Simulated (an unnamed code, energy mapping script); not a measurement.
## MnAu: J from the energies of magnetic orders

Aim: the exchange couplings of MnAu from the energies of a few collinear orders, and the ordering temperature that they give.

Program: the unnamed code. Level of theory: LDA, low accuracy preset, starting moments of 0.5 μB, SCF threshold 1e-09 eV; plane waves, collinear spin, no spin–orbit coupling. Results are calculated unless marked as measured.

In doubt: warnings of the run leave room for a lower electronic state (steps 2, 5, 6), so energies may not be the lowest and differences between runs may mislead.

### 1. The starting structure

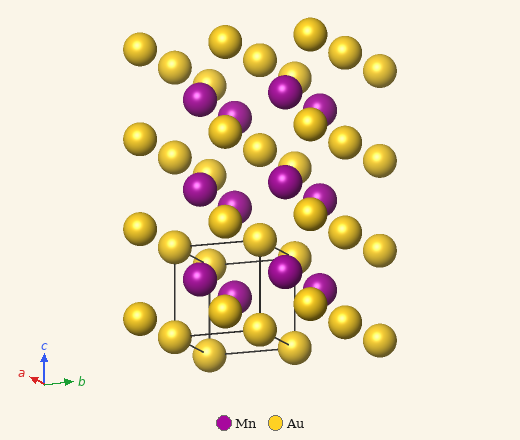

The cell as given, from a free direction (manganese purple, gold yellow). 2×2×3 cells are drawn. Some periodic images of atoms are drawn too.

Coordinates:

```cif
data_structure
_symmetry_space_group_name_H-M 'Pm-3m'
_symmetry_Int_Tables_number 221
_cell_length_a 3.2078
_cell_length_b 3.2078
_cell_length_c 3.2078
_cell_angle_alpha 90.000
_cell_angle_beta 90.000
_cell_angle_gamma 90.000
_cell_volume 33.01
loop_
_atom_site_label
_atom_site_type_symbol
_atom_site_symmetry_multiplicity
_atom_site_Wyckoff_symbol
_atom_site_fract_x
_atom_site_fract_y
_atom_site_fract_z
_atom_site_occupancy
Mn1 Mn 1 b 0.50000 0.50000 0.50000 1
Au1 Au 1 a 0.00000 0.00000 0.00000 1
```

The cell comes from a database of computed structures, and need not be the one that the compound takes in experiment.

No correction acts on the open shell here, which makes this the cheap baseline. Settings are also changed on purpose: low accuracy preset, starting moments of 0.5 μB, SCF threshold 1e-09 eV.

### 2. Parallel start in cell A (4 atoms)

Each cell gets its own parallel run on the same mesh, so that most of the mesh error cancels in the differences.

input.yaml

```yaml
crystal:
  lattice:
    - [3.20775807, 0.0, 0.0]
    - [0.0, 3.20775807, 0.0]
    - [0.0, 0.0, 6.41551614]
  atoms:
    - { symbol: Mn, position: [0.5, 0.5, 0.25], spin: 0.5 }
    - { symbol: Mn, position: [0.5, 0.5, 0.75], spin: 0.5 }
    - { symbol: Au, position: [0.0, 0.0, 0.0] }
    - { symbol: Au, position: [0.0, 0.0, 0.5] }
magnetization:
  spin_polarized: true
kpoints:
  mp_grid: { grid: [12, 12, 6] }
hamiltonian:
  xc: lda
scf:
  occupations: { method: fermi_dirac, width: 0.1 }
  convergence: { dr2_threshold: 1.0e-09 }
output:
  eigenvalues: true
accuracy: low
```

Launch:

```
> dft run input.yaml --threads 4 --pin off --max-ram 8192MiB --backend cpu --events-out ev --progress --plain --runs-dir out
```

Numbers of over 12 decimals in the logs are rounded to 6 here.

What it wrote:

```text
Engine: dft, aarch64-unknown-linux-gnu
Pseudopotentials: kind: paw
Pseudopotential: Mn, paw, valence charge 15, recommended cutoff 420 eV (normal), Mn.paw
Pseudopotential: Au, paw, valence charge 19, recommended cutoff 420 eV (normal), Au.paw
Functional definition: SPW92
  exchange = slater_x
  correlation = pw_c
Crystal: 4 atoms, lattice volume = 66.014 Å³
Basis set: ecut = 420 eV, 1261 PW (Γ)
Bands: 42, of which v1, the nominal top of the filled ones, is band 34 counted from 1 (33 counted from 0)
Symmetry: 32 space group operations
Space group: Pm-3m (ITA 221), of the structure as read, at distance tolerance 4.0e-5 Å
Magnetic group: BNS 221.92 (UNI 1594), of the structure as read, at distance tolerance 4.0e-5 Å
k-points: 112 of 864
Non-local potential: Mn, projectors of the file, l = 0: 3, l = 1: 2, l = 2: 3, l = 3: 1
Non-local potential: Au, projectors of the file, l = 0: 3, l = 1: 2, l = 2: 2, l = 3: 1
PAW form: soft (Blöchl's): semilocal exchange-correlation on the pseudo side does not see the compensation charge
PAW frozen core: Mn, regenerated for the run's functional, and the local potential with it (the file was generated under x = pbe(κ = 0.804, μ = 0.219515), c = pbe(β = 0.066725))
PAW frozen core: Au, regenerated for the run's functional, and the local potential with it (the file was generated under x = pbe(κ = 0.804, μ = 0.219515), c = pbe(β = 0.066725))
PAW one-centre angular grid: Mn, 590 points (default); XC on 64 Gauss nodes
PAW one-centre angular grid: Au, 590 points (default); XC on 64 Gauss nodes
Initial density: superposition of atomic densities (chi_scale 0.1, normalization cell, long waves kept (reshape's long-wave potential 0.00 eV rms))
Starting moments: Σ|m| = 1 μB on 2 of 4 sites
Initial wavefunctions: pseudopotential atomic-orbital guess
Functional: x = slater, c = lda
SCF iter   1: F=—  HF=-33420.445700 eV  |F-HF|=—  |Δ(HF+E_count)|=         —  Δρ=3.11e-1 (↑3.11e-1 ↓1.54e-1)  dr2=1.30e2  dr2_m=1.64e1  M=6.540 μB ∫|m|=6.543 μB  β_m=0.30  ethr=3.10e-3  ⟨swp⟩=4.6  Hψ=28335  notcnv=0
Mixer restart at iter 1: flushing history
preconditioner: auto → Kerker (q_TF=auto, 2.742 Å⁻¹)  [metal: Δε(μ)=0.002 eV  Ē_g=5.085 eV  σ=0.100 eV  W_gap=0.01  n_scr=16 (ndim 8)  ℏωp=27.4 eV  f_vac=0.000  D(μ)=9.46/eV (n_scr^D=150)]
spin=Collinear: Kerker preconditioning applied to the charge; magnetization (m = ρ↑ − ρ↓) channel mixes plain (no charge-response kernel on spin).
SCF iter   2: F=—  HF=-33415.216874 eV  |F-HF|=—  |Δ(HF+E_count)|=    5.23e0  Δρ=1.68e-1 (↑1.68e-1 ↓1.37e-1)  dr2=1.22e1  dr2_m=1.28e1  M=7.365 μB ∫|m|=7.425 μB  β_m=0.41  ethr=3.10e-3  ⟨swp⟩=3.8  Hψ=22596  notcnv=0  defer=4
SCF iter   3: F=—  HF=-33411.970492 eV  |F-HF|=—  |Δ(HF+E_count)|=    3.25e0  Δρ=9.22e-2 (↑9.22e-2 ↓6.70e-2)  dr2=2.12e0  dr2_m=3.68e0  M=7.680 μB ∫|m|=7.798 μB  β_m=0.56  ethr=3.10e-3  ⟨swp⟩=2.9  Hψ=17475  notcnv=0  defer=8
SCF iter   4: F=—  HF=-33411.130152 eV  |F-HF|=—  |Δ(HF+E_count)|=   8.40e-1  Δρ=1.56e-2 (↑1.56e-2 ↓1.28e-2)  dr2=3.37e-1  dr2_m=4.35e-3  M=7.916 μB ∫|m|=8.097 μB  β_m=0.54  ethr=3.10e-3  ⟨swp⟩=2.8  Hψ=16017  notcnv=0  defer=14
SCF iter   5: F=—  HF=-33411.230529 eV  |F-HF|=—  |Δ(HF+E_count)|=   1.00e-1  Δρ=1.10e-2 (↑3.85e-3 ↓1.10e-2)  dr2=1.02e-1  dr2_m=1.07e-2  M=7.983 μB ∫|m|=8.161 μB  β_m=0.77  ethr=4.95e-4  ⟨swp⟩=2.0  Hψ=13201  notcnv=0  defer=18
SCF iter   6: F=—  HF=-33411.286874 eV  |F-HF|=—  |Δ(HF+E_count)|=   5.63e-2  Δρ=4.36e-3 (↑1.27e-3 ↓4.36e-3)  dr2=2.94e-2  dr2_m=1.84e-3  M=8.061 μB ∫|m|=8.241 μB  β_m=0.89  ethr=1.50e-4  ⟨swp⟩=2.0  Hψ=12377  notcnv=0  defer=16
SCF iter   7: F=—  HF=-33411.284303 eV  |F-HF|=—  |Δ(HF+E_count)|=   2.57e-3  Δρ=1.95e-3 (↑9.10e-4 ↓1.95e-3)  dr2=2.52e-3  dr2_m=1.05e-3  M=8.059 μB ∫|m|=8.239 μB  β_m=0.91  ethr=4.32e-5  ⟨swp⟩=1.8  Hψ=10841  notcnv=0  defer=16
SCF iter   8: F=—  HF=-33411.284050 eV  |F-HF|=—  |Δ(HF+E_count)|=   2.53e-4  Δρ=7.84e-4 (↑3.14e-4 ↓7.84e-4)  dr2=5.26e-4  dr2_m=1.40e-4  M=8.061 μB ∫|m|=8.242 μB  β_m=0.96  ethr=3.71e-6  ⟨swp⟩=1.6  Hψ=10499  notcnv=0  defer=16
SCF iter   9: F=—  HF=-33411.284006 eV  |F-HF|=—  |Δ(HF+E_count)|=   4.43e-5  Δρ=1.96e-4 (↑5.50e-5 ↓1.96e-4)  dr2=4.76e-5  dr2_m=4.84e-6  M=8.062 μB ∫|m|=8.243 μB  β_m=0.98  ethr=7.74e-7  ⟨swp⟩=2.1  Hψ=12656  notcnv=0  defer=16
SCF iter  10: F=—  HF=-33411.283999 eV  |F-HF|=—  |Δ(HF+E_count)|=   6.76e-6  Δρ=1.62e-5 (↑1.62e-5 ↓5.05e-6)  dr2=2.11e-7  dr2_m=2.96e-8  M=8.062 μB ∫|m|=8.243 μB  β_m=0.99  ethr=7.00e-8  ⟨swp⟩=2.0  Hψ=13397  notcnv=0  defer=16
SCF iter  11: F=—  HF=-33411.283999 eV  |F-HF|=—  |Δ(HF+E_count)|=   1.90e-8  Δρ=2.22e-6 (↑2.21e-6 ↓2.22e-6)  dr2=1.07e-8  dr2_m=3.34e-11  M=8.062 μB ∫|m|=8.243 μB  β_m=0.99  ethr=3.10e-10  ⟨swp⟩=2.1  Hψ=15062  notcnv=0  defer=16
SCF iter  12: F=—  HF=-33411.283999 eV  |F-HF|=—  |Δ(HF+E_count)|=  6.33e-10  Δρ=4.35e-7 (↑3.20e-7 ↓4.35e-7)  dr2=2.76e-10  dr2_m=1.01e-11  M=8.062 μB ∫|m|=8.243 μB  β_m=1.00  ethr=1.58e-11  ⟨swp⟩=2.0  Hψ=12570  notcnv=0  defer=16
iter 13 met the thresholds in force, and the SCF goes on: an eigenvalue changes by 0.06 meV, over its tolerance of 0.05 meV (output.eigenvalues, Limitations)
SCF iter  13: F=-33411.283999 eV  HF=-33411.283999 eV  |F-HF|=2.62e-10  |Δ(HF+E_count)|=  1.96e-10  Δρ=3.44e-7 (↑2.99e-7 ↓3.44e-7)  dr2=2.83e-10  dr2_m=9.67e-13  M=8.062 μB ∫|m|=8.243 μB  β_m=0.96  ethr=1.00e-12  ⟨swp⟩=1.9  Hψ=20846  notcnv=0
SCF iter  14: F=-33411.283999 eV  HF=-33411.283999 eV  |F-HF|=7.28e-12  |Δ(HF+E_count)|=  5.09e-11  Δρ=4.71e-8 (↑4.71e-8 ↓1.97e-8)  dr2=1.58e-12  dr2_m=2.10e-13  M=8.062 μB ∫|m|=8.243 μB  ethr=1.00e-12  ⟨swp⟩=1.0  Hψ=20280  notcnv=0
SCF 1 converged in 14 iterations: F = -33411.283999 eV  dr2 = 1.58e-12
  greatest PAW one-centre occupation: 1.003 electrons in one spin orbital (limit 2), on the Mn atom at site 1 (counted from 0), in its partial waves of l = 1
the search or the solves at the SCF's close seem to have found levels that the self-consistency loop had missed (the run counts 1). By its estimate they hold under 1e-12 electrons; where the run keeps them, the occupations were computed again with them
WARN: an SCF from antiferromagnetic starting moments (-3.86, 3.86, 0.00, 0.00 Bohr magnetons, atom by atom) was not made, by what the run has read of turns of its moments that order reads lower: the deck asks for what bars it, or types moments that do (magnetization.spin_polarized, in the input reference, names some of the keys), or the run goes by scf.lower_state_search: light, the default, which as a rule tries one only behind a close that has lost an order of both signs, or on which an open d or half-filled 4f shell of a PAW file has lost a moment that was set nearer to Hund's than to what is left; [rest of the remark cut]
SCF converged after 14 iterations
an eigenvalue changed by more than its tolerance at an iteration that met the thresholds in force, so the SCF went on 1 time: the last check found none over its tolerance
Magnetization: 8.0622 μB (38.0311 up, 29.9689 down)
Absolute magnetization: 8.2452 μB (∫|ρ↑−ρ↓|, with the PAW one-centre terms)
Spin contamination: 0.2174 ħ² per cell (⟨S²⟩ above its minimum at these occupations)
Per-site moments (μB) at R_I (Å): [(3.815116, 1.145925), (3.815116, 1.145925), (0.099068, 1.145925), (0.099068, 1.145925)]
Free energy (F): -33411.283999 eV
Harris-Foulkes:  -33411.283999 eV  (|F-HF|=7.28e-12)
Internal energy: -33411.189332 eV  (E = F + TS)
E sigma→0 (E₀):  -33411.236666 eV
Entropy (-TS):   -0.094667 eV (-23.667 meV/atom)
Fermi energy:    17.000318 eV
--- Per-component energies (eV) ---
  E_band       = -981.613876
  E_kinetic    = 1809.025373
  E_local      = -7437.041331  (includes V_loc(G=0)·N_el)
  E_nonlocal   = 664.376077
  E_hartree    = 3079.682233
  E_xc         = -675.317973
  E_vxc        = -835.533621  (∫ρ·V_xc dr)
  E_paw        = -21338.114966  (= ΣΔE_a)
  E_vpaw       = -1341.807431  (= ΣTr[D̂ρ^β])
  E_aug_tail   = 0.002659  (compensation charges beyond the density's cutoff)
  E_ewald      = -9515.614746
  E_core_change = 1.813341  (= ΣΔE_core)
  E_smearing   = -0.094667  (= −TS)
  E_closure    = 0.000000  (closes the sum)
  Σ components = -33411.283999   (vs F -33411.283999, Δ=0.00e0)
--- Band table (eV; the first three rows and the last of 224) ---
  k-point 0 ↑: bands = [... 30 lower, 14.4853, 14.8166, 14.8166, 14.8376, 15.0059, 15.6724, 15.6724, 15.6724, ... 4 higher]
  k-point 1 ↑: bands = [... 30 lower, 14.5483, 14.7644, 14.8370, 14.9497, 15.0633, 15.5695, 15.5695, 15.6358, ... 4 higher]
  k-point 2 ↑: bands = [... 30 lower, 14.7294, 14.7294, 14.8914, 15.0026, 15.2061, 15.3116, 15.3116, 15.5317, ... 4 higher]
  k-point 111 ↓: bands = [... 30 lower, 16.0542, 16.0542, 18.4492, 18.4492, 18.9856, 18.9856, 20.7026, 20.7026, ... 4 higher]
```

Wall time 17 s (4 threads of Arm Neoverse V1, shared host); peak memory 0.72 GiB; 65 s of CPU time.

The run ends ferromagnetic.

### 3. Run 2 (compensated +−; cell A, 4 atoms)

This order reverses 2 of the 6 neighbours at 3.21 Å, 8 of the 12 neighbours at 4.54 Å and 8 of the 8 neighbours at 5.56 Å, counted for an average magnetic atom.

input.yaml: that of step 2 with these lines changed.

```diff
@@ -7,3 +7,3 @@
     - { symbol: Mn, position: [0.5, 0.5, 0.25], spin: 0.5 }
-    - { symbol: Mn, position: [0.5, 0.5, 0.75], spin: 0.5 }
+    - { symbol: Mn, position: [0.5, 0.5, 0.75], spin: -0.5 }
     - { symbol: Au, position: [0.0, 0.0, 0.0] }
```

What it wrote:

```text
[...]
Crystal: 4 atoms, lattice volume = 66.014 Å³
Basis set: ecut = 420 eV, 1261 PW (Γ)
Bands: 42, of which v1, the nominal top of the filled ones, is band 34 counted from 1 (33 counted from 0)
Symmetry: 16 space group operations
[...]
k-points: 112 of 864
[...]
Starting moments: Σ|m| = 1 μB on 2 of 4 sites
Starting magnetic order: antiferromagnet; a translation exchanges its spin sublattices: spin-degenerate at every k-point
[...]
the translation (0, 0, 0.5) carries every atom to within crystal.symmetry.tolerance of an atom of its element with the starting moment reversed, but both spin channels are solved: the dense FFT box has an odd point count along it
SCF iter   1: F=—  HF=-33420.853295 eV  |F-HF|=—  |Δ(HF+E_count)|=         —  Δρ=2.46e-1 (↑2.46e-1 ↓2.46e-1)  dr2=1.29e2  dr2_m=1.69e1  M=0.000 μB ∫|m|=5.791 μB  β_m=0.30  ethr=3.10e-3  ⟨swp⟩=4.6  Hψ=28574  notcnv=0
[...]
SCF iter  14: F=-33411.477848 eV  HF=-33411.477848 eV  |F-HF|=1.46e-10  |Δ(HF+E_count)|=  7.28e-11  Δρ=2.59e-7 (↑2.59e-7 ↓2.22e-7)  dr2=1.48e-10  dr2_m=6.40e-13  M=-0.000 μB ∫|m|=8.176 μB  ethr=1.00e-12  ⟨swp⟩=1.7  Hψ=22540  notcnv=0
SCF 1 converged in 14 iterations: F = -33411.477848 eV  dr2 = 1.48e-10
[...]
SCF converged after 14 iterations
Magnetization: -0.0000 μB (34.0000 up, 34.0000 down)
Absolute magnetization: 8.1948 μB (∫|ρ↑−ρ↓|, with the PAW one-centre terms)
[...]
Per-site moments (μB) at R_I (Å): [(3.827961, 1.145925), (-3.827962, 1.145925), (-3.0401861329992954e-8, 1.145925), (-3.040186165277863e-8, 1.145925)]
Free energy (F): -33411.477848 eV
[...]
Internal energy: -33411.402786 eV  (E = F + TS)
E sigma→0 (E₀):  -33411.440317 eV
Entropy (-TS):   -0.075062 eV (-18.765 meV/atom)
Fermi energy:    16.991827 eV
[...]
--- Band table (eV; the first three rows and the last of 224) ---
  k-point 0 ↑: bands = [... 30 lower, 14.9850, 14.9850, 15.2923, 15.3311, 17.3296, 18.2051, 18.2051, 18.4999, ... 4 higher]
  k-point 1 ↑: bands = [... 30 lower, 14.9855, 14.9855, 15.3416, 15.7979, 17.3209, 18.1455, 18.1455, 18.5257, ... 4 higher]
  k-point 2 ↑: bands = [... 30 lower, 14.9865, 14.9865, 15.3624, 16.8266, 17.3032, 18.0329, 18.0329, 18.5492, ... 4 higher]
  k-point 111 ↓: bands = [... 30 lower, 15.2934, 15.6261, 15.9117, 15.9117, 18.4022, 18.9907, 19.4613, 19.4613, ... 4 higher]
```

Wall time 14 s (4 threads); peak memory 0.71 GiB; 54 s of CPU time.

The run ends antiferromagnetic, 101.83 meV a magnetic atom below the parallel order of its cell (energies taken at zero occupation width, not the printed F).

### 4. Run 3 (parallel; cell B, 4 atoms)

The parallel order again, as the reference for this cell.

This run holds the same structure in another cell (b 3.208 → 4.536 Å, c 6.416 → 4.536 Å).

input.yaml, the sections that differ from step 3:

```yaml
crystal:
  lattice:
    - [-3.20775807, 0.0, 0.0]
    - [0.0, 3.20775807, 3.20775807]
    - [0.0, 3.20775807, -3.20775807]
  atoms:
    - { symbol: Mn, position: [0.5, 0.5, 0.0], spin: 0.5 }
    - { symbol: Mn, position: [0.5, 0.0, 0.5], spin: 0.5 }
    - { symbol: Au, position: [0.0, 0.0, 0.0] }
    - { symbol: Au, position: [0.0, 0.5, 0.5] }
kpoints:
  mp_grid: { grid: [12, 9, 9] }
# magnetization, hamiltonian, scf, output, accuracy: as in step 3
```

What it wrote:

```text
[...]
Crystal: 4 atoms, lattice volume = 66.014 Å³
Basis set: ecut = 420 eV, 1275 PW (Γ)
Bands: 42, of which v1, the nominal top of the filled ones, is band 34 counted from 1 (33 counted from 0)
Symmetry: 32 space group operations
[...]
k-points: 105 of 972
[...]
Starting moments: Σ|m| = 1 μB on 2 of 4 sites
[...]
k-point 0 ↑: bands = [... 30 lower, 14.9334, 15.3183, 15.6730, 15.6739, 15.6739, 15.9012, 15.9012, 16.1086, ... 4 higher]
  k-point 1 ↑: bands = [... 30 lower, 14.8968, 15.1529, 15.5456, 15.5790, 15.6109, 15.6800, 15.8105, 15.8938, ... 4 higher]
  k-point 2 ↑: bands = [... 30 lower, 14.8268, 14.9077, 15.0183, 15.2317, 15.3224, 15.5651, 15.6980, 15.8726, ... 4 higher]
  k-point 104 ↓: bands = [... 30 lower, 16.5163, 16.8127, 17.9960, 18.0361, 18.7920, 18.8093, 18.9445, 18.9451, ... 4 higher]
[key lines of the parts left out:]
SCF converged after 14 iterations
Magnetization: 8.0700 μB (38.0350 up, 29.9650 down)
Free energy (F): -33411.286374 eV
Fermi energy:    17.004150 eV
```

The job ended after 15 s (4 threads; peak memory 0.69 GiB).

The run ends ferromagnetic. For each magnetic atom its energy differs from the parallel run of the first cell by -2.10 meV, an error that one common reference would have brought in.

### 5. Compensated +− start in cell B (4 atoms)

This order reverses 4 of the 6 neighbours at 3.21 Å, 8 of the 12 neighbours at 4.54 Å and 0 of the 8 neighbours at 5.56 Å, counted for an average magnetic atom.

input.yaml: that of step 4 with these lines changed.

```diff
@@ -7,3 +7,3 @@
     - { symbol: Mn, position: [0.5, 0.5, 0.0], spin: 0.5 }
-    - { symbol: Mn, position: [0.5, 0.0, 0.5], spin: 0.5 }
+    - { symbol: Mn, position: [0.5, 0.0, 0.5], spin: -0.5 }
     - { symbol: Au, position: [0.0, 0.0, 0.0] }
```

What it wrote:

```text
[...]
Crystal: 4 atoms, lattice volume = 66.014 Å³
Basis set: ecut = 420 eV, 1275 PW (Γ)
Bands: 42, of which v1, the nominal top of the filled ones, is band 34 counted from 1 (33 counted from 0)
Symmetry: 16 space group operations
[...]
k-points: 105 of 972
[...]
Starting moments: Σ|m| = 1 μB on 2 of 4 sites
[...]
k-point 0 ↑: bands = [... 30 lower, 15.8069, 15.8069, 16.3247, 16.3247, 17.1168, 17.8334, 18.2702, 18.7509, ... 4 higher]
  k-point 1 ↑: bands = [... 30 lower, 15.6968, 15.7228, 15.8063, 16.5779, 17.3522, 17.8044, 18.3443, 18.6417, ... 4 higher]
  k-point 2 ↑: bands = [... 30 lower, 15.0419, 15.4168, 15.8049, 17.0173, 17.3886, 17.7374, 18.3840, 18.6336, ... 4 higher]
  k-point 104 ↓: bands = [... 30 lower, 15.5858, 15.9241, 16.2146, 16.5367, 16.6738, 17.2478, 17.5877, 18.1395, ... 4 higher]
[key lines of the parts left out:]
SCF converged after 14 iterations
Magnetization: 0.0000 μB (34.0000 up, 34.0000 down)
Free energy (F): -33411.143559 eV
Fermi energy:    17.070211 eV
```

It took 10 s on 4 threads; peak memory 0.68 GiB.

The run ends antiferromagnetic, 79.08 meV a magnetic atom above the parallel order of its cell (energies taken at zero occupation width, not the printed F).

### 6. Run 5 (parallel; cell C, 4 atoms)

A new cell needs its own zero of energy.

This run holds the same structure in another cell (a 3.208 → 4.536 Å, α 90.0 → 60.0°, β 90.0 → 60.0°, γ 90.0 → 60.0°).

input.yaml, the sections that differ from step 5:

```yaml
crystal:
  lattice:
    - [-3.20775807, 0.0, -3.20775807]
    - [0.0, -3.20775807, -3.20775807]
    - [-3.20775807, -3.20775807, 0.0]
  atoms:
    - { symbol: Mn, position: [0.25, 0.25, 0.25], spin: 0.5 }
    - { symbol: Mn, position: [0.75, 0.75, 0.75], spin: 0.5 }
    - { symbol: Au, position: [0.5, 0.5, 0.5] }
    - { symbol: Au, position: [0.0, 0.0, 0.0] }
kpoints:
  mp_grid: { grid: [10, 10, 10] }
# magnetization, hamiltonian, scf, output, accuracy: as in step 5
```

What it wrote:

```text
[...]
Crystal: 4 atoms, lattice volume = 66.014 Å³
Basis set: ecut = 420 eV, 1243 PW (Γ)
Bands: 42, of which v1, the nominal top of the filled ones, is band 34 counted from 1 (33 counted from 0)
Symmetry: 96 space group operations
[...]
k-points: 47 of 1000
[...]
Starting moments: Σ|m| = 1 μB on 2 of 4 sites
[...]
k-point 0 ↑: bands = [... 30 lower, 14.8153, 14.8153, 15.3421, 15.3421, 15.6719, 15.6719, 15.6719, 20.0641, ... 4 higher]
  k-point 1 ↑: bands = [... 30 lower, 14.7997, 14.7997, 15.3237, 15.3237, 15.4781, 15.6386, 15.6386, 19.7349, ... 4 higher]
  k-point 2 ↑: bands = [... 30 lower, 14.7683, 14.7683, 15.0333, 15.2695, 15.2695, 15.5459, 15.5459, 18.7014, ... 4 higher]
  k-point 46 ↓: bands = [... 30 lower, 17.3073, 17.5600, 17.6216, 17.6849, 18.0380, 18.4346, 18.5130, 18.6609, ... 4 higher]
[key lines of the parts left out:]
SCF converged after 14 iterations
Magnetization: 8.0908 μB (38.0454 up, 29.9546 down)
Free energy (F): -33411.284257 eV
Fermi energy:    17.004015 eV
```

The job ended after 7.5 s (4 threads; peak memory 0.53 GiB; 26 s of CPU time).

The run ends ferromagnetic. For each magnetic atom its energy differs from the parallel run of the first cell by -0.35 meV, an error that one common reference would have brought in.

(Part 1 of 2 ends here.)

[Logs and program files are shortened in this print: banners, set-up blocks, solver, clock and traceback lines can be left out without a mark of their own.]

[Logs are printed without paths, hosts, clocks, repeated set-up lines and the standing remarks that a program may print on its own settings, such as how far it seeks lower states.]

[Hosts, paths, dates, database ids (printed as entryN), source tags and the programs' standing remarks are cut or masked in the printed files.]

[Where a cell is said to come from a database of computed structures, the database is the Materials Project.]
